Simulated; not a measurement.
# B_i (4-fold void) (+2) in a 54-atom cell of BP (F-43m), part 2 of 2

How does the lattice of BP (F-43m) respond to B_i (4-fold void) at charge +2, and which states lie at the filling edge? The model is a cell of 54 host atoms with 1 B put in.

Plane-wave PAW DFT, r2SCAN; relaxation and single points of a defect supercell at fixed charge in a uniform background.

So far: The starting structure; Relaxation, r2SCAN.

### 2. Relaxation, r2SCAN (continued)

Level of this step: plane-wave PAW DFT, r2SCAN; relaxation of all atoms of a defect supercell at fixed charge in a uniform background.

The steps of the relaxation:

| step | energy less that of the first step (eV) | largest force component (eV/Å) |
| --- | --- | --- |
| 1 | 0.0000 | 2.5853 |
| 2 | -1.6749 | 0.8644 |
| 3 | -2.0580 | 0.3476 |
| 4 | -2.2178 | 0.4406 |
| 5 | -2.3264 | 0.3433 |
| 6 | -2.3867 | 0.1643 |
| 7 | -2.3968 | 0.0518 |
| 8 | -2.3980 | 0.0141 |

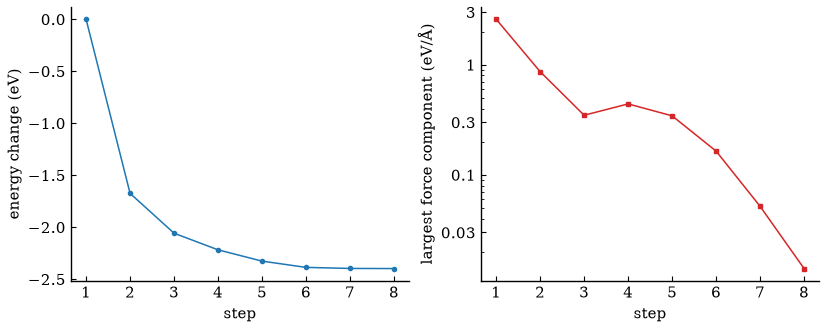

Energy and largest force along the relaxation.

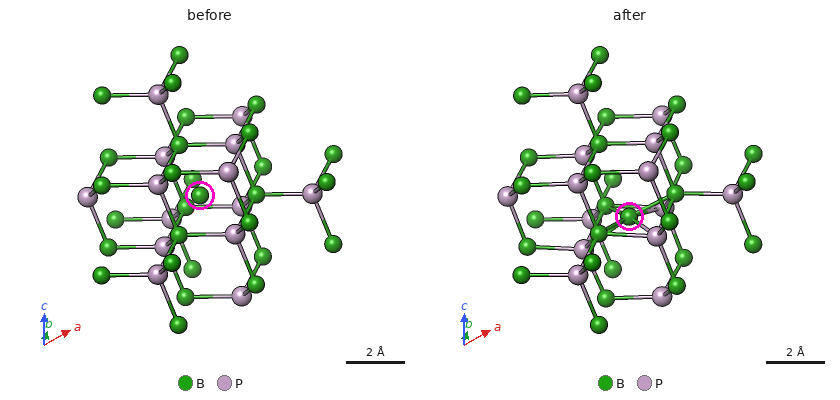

Before and after: the atoms that start within 5 Å of the centre. B55, which moves most, is ringed if it is among them.

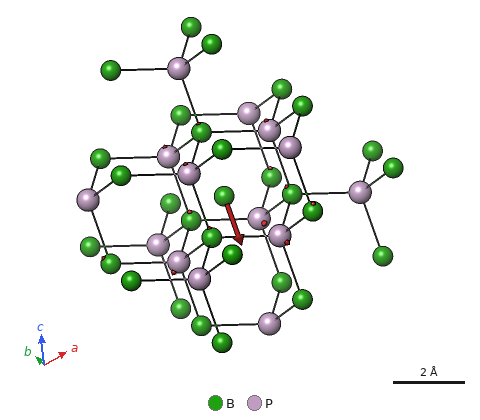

Displacements in the relaxation from the typed sites near the centre, exaggerated, the mean shift taken out; the longest in the cell stands for 0.82 Å.

The atoms that moved most (Å, from the sites as typed, ahead of the random displacement, the mean shift of all atoms taken out):

```csv
atom,dx,dy,dz,length
B55,-0.470,-0.471,0.476,0.819
P40,-0.011,-0.010,0.100,0.101
P22,-0.012,-0.096,0.009,0.098
P52,-0.095,-0.011,0.009,0.096
B5,0.045,0.022,-0.045,0.067
B47,0.023,0.045,-0.045,0.067
B41,0.043,0.043,-0.022,0.065
B11,0.046,0.046,-0.003,0.065
```

The largest force component ends at 0.0141 eV/Å, within the tolerance of 0.02 eV/Å. The energy fell by 2.40 eV, counted from the randomly displaced start.

Neighbours of B55 at the end:

```csv
atom,distance (Å)
B47,1.845
B5,1.846
B41,1.854
P40,2.000
P22,2.003
P52,2.004
B37,2.839
P24,2.869
P54,2.870
P36,2.874
```

### 3. Single point on the relaxed structure

This run also reports how far each state near the gap is spread, and the spin density at the nuclei.

Contents of qp2_M1.point/input.yaml:

```yaml
crystal:
  checkpoint: "../qp2_M1.relax.run"
  host: checkpoint
total_charge: 2
basis:
  ecutwfc: 500
  xc_grid: 2
hamiltonian:
  xc: r2scan
kpoints:
  mp_grid: { grid: [2, 2, 2], shift: [0.5, 0.5, 0.5] }
magnetization:
  spin_polarized: true
  initial_magnetization: 1
  spin_locking: { lock_magnetization: hard }
scf:
  occupations: { method: fixed }
  max_iter: 100
output:
  forces: true
  eigenvalues: true
  charged_corrections:
    epsilon: 9.31
    static_epsilon: 9.42
    defect_position: [0.75, 0.083333, 0.75]
  eigenstates: { localisation: true }
  populations: true
  efg: {}
checkpoint:
  read: "../qp2_M1.relax.run"
  write: "../qp2_M1.point.run"
  compress: false
  write_wavefunctions: false
  write_every: 100000
```

On the command line:

```console
> dft run input.yaml --threads 4 --pin off --max-ram 7536MiB --backend cpu --events-out ev --progress --plain --runs-dir out
```

Numbers of over 12 decimals in the logs are rounded to 6 here.

Output:

```text
[...]
crystal.checkpoint: the structure is that of <dir>, a `relax` run, at its step 8: its result, under r2scan at a charge of 2 e; 55 atoms read, 0 with a starting moment; crystal.structure_sha256 for this input is
[...]
Crystal: 55 atoms, lattice volume = 630.197 Å³
Basis set: ecut = 500 eV, 16049 PW (Γ), exchange–correlation on 144×144×144 points (8 copies of the dense FFT grid, shifted against one another)
Bands: 164, of which v1, the nominal top of the filled ones, is band 109 counted from 1 (108 counted from 0)
Symmetry: 1 space group operations
[...]
k-points: 4 of 8 (time reversal used)
[...]
Stability of the state it starts from, as read at its close in the collinear treatment: not read, because the mixer in use, unlike msr1, does not test its closes by its own steps (another_mixer); its run was given moments
Starting moments: Σ|m| = 1 μB on 55 of 55 sites; this step starts from the density that it was given
[...]
SCF iter   1: F=—  HF=-24920.845676 eV  |F-HF|=—  |Δ(HF+E_count)|=         —  Δρ=3.76e-7 (↑3.76e-7 ↓3.57e-7)  dr2=2.79e-9  dr2_τ=2.18e-11  dr2_m=5.60e-11  M=1.000 μB ∫|m|=1.181 μB  β_m=1.20  ethr=4.08e-12  ⟨swp⟩=3.9  Hψ=3063  notcnv=0
[...]
SCF iter   2: F=-24920.845676 eV  HF=-24920.845676 eV  |F-HF|=6.04e-10  |Δ(HF+E_count)|=  6.91e-10  Δρ=2.83e-7 (↑2.83e-7 ↓2.70e-7)  dr2=1.69e-9  dr2_τ=1.20e-11  dr2_m=8.73e-12  M=1.000 μB ∫|m|=1.181 μB  ethr=1.29e-12  ⟨swp⟩=2.5  Hψ=2087  notcnv=0
SCF 1 converged in 2 iterations: F = -24920.845676 eV  dr2 = 1.69e-9
[...]
this state was not tested for a lower state beside it, because the mixer in use, unlike msr1, does not test its closes by its own steps (another_mixer; see scf.mixing.algorithm and scf.lower_state_search)
SCF converged after 2 iterations
Magnetization: 1.0000 μB (109.0000 up, 108.0000 down)
Absolute magnetization: 1.1837 μB (∫|ρ↑−ρ↓|, with the PAW one-centre terms)
[...]
Per-site moments (μB) at R_I (Å): [(0.00479691, 0.806125), (0.00283858, 0.806015), (0.00993523, 0.798386), [... 52 left out ...]
Free energy (F): -24920.845676 eV
[...]
Internal energy: -24920.845676 eV  (E = F + TS)
E sigma→0 (E₀):  -24920.845676 eV
Fermi energy:    9.257658 (↑ 9.257658, ↓ 9.150275) eV
[...]
--- Forces (eV/Å), atoms counted from 1 ---
  atom   1  B      0.00038693    -0.00297891     0.00291618
  atom   2  P      0.00030906     0.00134257    -0.00151527
  [... 2 atoms left out ...]
  atom   5  B     -0.00184493     0.00798894     0.00904300
  [... 18 atoms left out ...]
  atom  24  P      0.00455822     0.00072222    -0.00052931
  [... 11 atoms left out ...]
  atom  36  P      0.00090220     0.00101321    -0.00369017
  atom  37  B     -0.00378423    -0.00029312     0.00025792
  [... 2 atoms left out ...]
  atom  40  P      0.00800142     0.00187505    -0.00046201
  atom  41  B     -0.00172355    -0.00719794    -0.00774892
  [... 5 atoms left out ...]
  atom  47  B      0.00472933    -0.00620162     0.00911704
  [... 4 atoms left out ...]
  atom  52  P     -0.01412516     0.00211892    -0.00662283
  [... 1 atom left out ...]
  atom  54  P      0.00241776     0.00289905    -0.00166393
  atom  55  B     -0.00184563    -0.00213925    -0.00338560
  max |Σ_I F_I| component: 1.41e-3 eV/Å
--- PAW observables at the nuclei: V_zz in 10²¹ V/m², potentials from the cell's mean, atoms counted from 1 ---
  [... 8 lines on atoms farther from the defect left out ...]
  atom   5  B  V_zz =    -0.732598   η = 0.3126   by run symmetry: allowed
            electrostatic potential = -324.943337 V   contact ρ = 484.658995 e/Å³   contact ρ_s (e/Å³): all electrons -0.040885, valence -0.035439
  [... 36 lines on atoms farther from the defect left out ...]
  atom  24  P  V_zz =    +2.261671   η = 0.2511   by run symmetry: allowed
[...]
atom  36  P  V_zz =    +2.197278   η = 0.4123   by run symmetry: allowed
[...]
atom  37  B  V_zz =    -0.115398   η = 0.4431   by run symmetry: allowed
[...]
atom  40  P  V_zz =    -6.309000   η = 0.3005   by run symmetry: allowed
[...]
atom  41  B  V_zz =    -0.691288   η = 0.1942   by run symmetry: allowed
[...]
atom  47  B  V_zz =    -0.734442   η = 0.3211   by run symmetry: allowed
[...]
atom  52  P  V_zz =    -6.359550   η = 0.2811   by run symmetry: allowed
[...]
atom  54  P  V_zz =    +2.258691   η = 0.2516   by run symmetry: allowed
[...]
atom  55  B  V_zz =    -1.290372   η = 0.0668   by run symmetry: allowed
[...]
--- Charged-cell corrections in eV (Makov–Payne, q = +2.000 e, ε = 9.310 of the electrons, 9.420 with the ions) ---
[...]
E_corr1          = +1.042108  (monopole, q²α_M/2εL)
  F Makov-Payne    = n/a  (the rows are of the electrons' constant alone; dft place-levels tells what screens the charge)
[...]
--- Band table (eV; the first three rows and the last of 8) ---
[...]
[... further k-points left out ...]
--- Löwdin populations: 55 sites ---
  site symbol       q [e]    m [muB]
     0      B      3.6695     0.0070
     1      P      4.2078     0.0053
  [... 2 atoms left out ...]
     4      B      3.5427     0.0022
  [... 18 atoms left out ...]
    23      P      4.2033     0.0354
  [... 11 atoms left out ...]
    35      P      4.2049     0.0342
    36      B      3.6760     0.0134
  [... 2 atoms left out ...]
    39      P      4.0789     0.0021
    40      B      3.5468     0.0009
  [... 5 atoms left out ...]
    46      B      3.5420     0.0022
  [... 4 atoms left out ...]
    51      P      4.0770     0.0031
  [... 1 atom left out ...]
    53      P      4.2035     0.0353
    54      B      3.1526     0.6307
  spilling = 0.008730 (of n_electrons = 217.000000)
```

Wall time 46 s (4 threads of Arm Neoverse V2, shared host); peak memory 3 GiB; 3 min of CPU time.

From eigenstates.tsv, first k-point; energies on the run's zero. The participation number counts the atoms that a state is spread over, of 55; bands count from 0.

```
spin  band  energy (eV)  occupation  participation  largest share on  share
down   102        7.854        1.00           46.0               B15   0.03
down   103        8.142        1.00           53.1               P12   0.03
down   104        8.178        1.00           50.7               B31   0.03
down   105        8.367        1.00           51.5               B33   0.03
down   106        9.064        1.00           52.3               B31   0.03
down   107        9.150        1.00           52.0               B31   0.03
down   108        9.850        0.00           10.4               B55   0.28
down   109       10.323        0.00           18.1               B55   0.16
down   110       10.890        0.00           32.4               P22   0.07
down   111       10.934        0.00           38.2               P40   0.09
down   112       11.365        0.00           50.0               P16   0.03
  up   103        8.077        1.00           49.2               B55   0.05
  up   104        8.169        1.00           50.7               B31   0.03
  up   105        8.349        1.00           52.1               B33   0.03
  up   106        8.555        1.00           12.6               B55   0.26
  up   107        9.139        1.00           52.0               B55   0.03
  up   108        9.142        1.00           52.1               B31   0.03
  up   109        9.939        0.00           16.4               B55   0.17
  up   110       10.846        0.00           30.5               P22   0.08
  up   111       10.906        0.00           37.5               P40   0.09
  up   112       11.335        0.00           50.3               P16   0.03
  up   113       11.442        0.00           47.6               P52   0.03
```

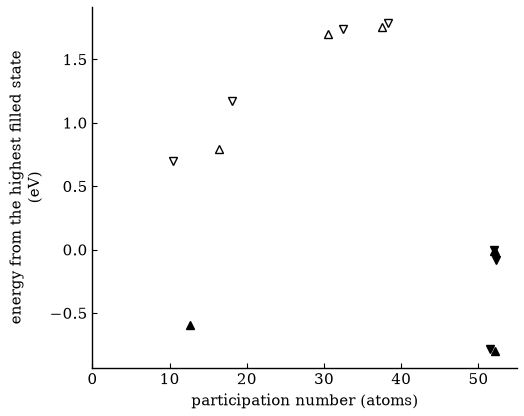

States next to the filling edge at the first k-point: energy against spread. Filled marks are occupied, open marks empty; triangles up and down are the spins.

Under r2SCAN at the first k-point of a 2×2×2 shifted mesh, the highest filled state is spin down, spread over 52 of 55 atoms, and the lowest empty one, 0.70 eV above it, is spin down, spread over 10 of 55 atoms.

Valence electrons by atom (Löwdin), nearest atoms first, with the excess over far atoms of the same element, which can also hold differences between inequivalent host sites (the log counts sites from 0):

```
atom  distance from the centre (Å)  electrons  excess
 B55                          0.82      3.153  -0.516
  B5                          1.92      3.543  -0.126
 B47                          1.93      3.542  -0.127
 B41                          1.93      3.547  -0.122
 B37                          2.02      3.676   0.007
 P54                          2.30      4.204  -0.007
 P36                          2.31      4.205  -0.006
 P24                          2.31      4.203  -0.007
```

The largest moments in the atoms' spheres: B55 0.27, P24 0.02, P54 0.02, P36 0.02, B45 0.01, B3 0.01 μB.

Contact couplings A = (2/3) μ0 ge μB gN μN ρs / (2S h), for each element's most abundant magnetic isotope:

```
atom  isotope  distance from the centre (Å)  contact spin density (e/Å³)  A (MHz)
 B55      11B                          0.82                        0.724    153.9
 P24      31P                          2.31                        0.424    113.8
 P54      31P                          2.30                        0.423    113.4
 P36      31P                          2.31                        0.413    110.9
 P38      31P                          3.93                        0.363     97.6
 P28      31P                          3.93                        0.130     35.0
 P16      31P                          3.93                        0.130     34.9
 P34      31P                          3.93                        0.124     33.2
 B37      11B                          2.02                        0.134     28.5
  P6      31P                          3.94                       0.0916     24.6
```

From the caveats of place-levels on the r2SCAN run of this state at a 2×2×2 shifted mesh, each cut to its opening words:

- charge +2 (1 μB): it parts from the run at its places by a charge that spreads by about 1.6 Å along one vector (1.4 Å or more is wide), by its potential at epsilon 9.31, taken [...]
- charge +2 (1 μB): a band-filling correction moves a carrier to the host's band edge, which changes its energy by -0.191 eV
- charge +2 (1 μB): its alignment with the host at atomic sites is doubtful: the mean over the far sites moves by -0.0738 eV from their farther parts to their nearer, more than [...]
- charge +2 (1 μB): the far atoms show a dipole or second moment of the defect's charge, for which the correction takes or leaves out 0.343 eV: further moments aren't read, and [...]
- charge +2 (1 μB): flagged: stability check not made

### 4. Summary of results

| Quantity | Value |
| --- | --- |
| charge | +2 |
| total moment | 1.00 μB, locked in the input |
| energy gained in the first finished relaxation of this state as set up | 2.40 eV, from the start as set up |
| largest displacement from the places given at the start | 0.82 Å |
| neighbours of B55 | B 1.85, B 1.85, B 1.85, P 2.00, P 2.00, P 2.00 Å |
| highest filled state at the first k-point | spin down, spread over 52 of 55 atoms |
| lowest empty state at the first k-point | 0.70 eV above it, spin down, spread over 10 of 55 atoms |

**Reading.** At charge +2 the cell relaxes by 2.40 eV from its start (a figure that depends in part on that start) in its first finished relaxation; after the last one (r2SCAN) atoms stand up to 0.82 Å from the places given at the start; at the first k-point the highest filled state is spread over 52 of 55 atoms and the lowest empty one lies 0.70 eV above it. place-levels (r2SCAN) holds charge +2 at 1 μB, and puts (+3/+2) at 0.00 eV (with band filling) and (+2/+1) at 0.00 eV (with band filling) above the valence top, with a gap of 1.41 eV. The energy fell by 2.398 eV from the randomly displaced start; against the sites as typed, B55 ends farthest off, by 0.82 Å, once the mean shift is taken out. B55 ends 0.82 Å from where it was put, so the defect's name tells the start alone. Against a neutral run at the same places, place-levels reads the difference in charge as wide (1.65 Å where it is widest against the cell, wide from 1.36 Å); the carrier so read can be that of either run. Under r2SCAN at a 2×2×2 shifted mesh, the place-levels run that reads this state adds a band-filling term of -0.19 eV, which it does where it finds carriers beyond a band edge of the host. Keep in mind: r2SCAN makes the gap too small and tends to spread out bound carriers.

[Logs are printed without paths, hosts, clocks, repeated set-up lines and the standing remarks that a program may print on its own settings, such as how far it seeks lower states.]

[Hosts, paths, dates, database ids (printed as entryN), source tags and the programs' standing remarks are cut or masked in the printed files.]

[A defect's name tells the site on which it was built; relaxed atoms can leave that site.]

[For some hosts the program warned that the k-mesh of the response run may be too coarse for force constants and the static dielectric constant; such warnings are not shown here.]
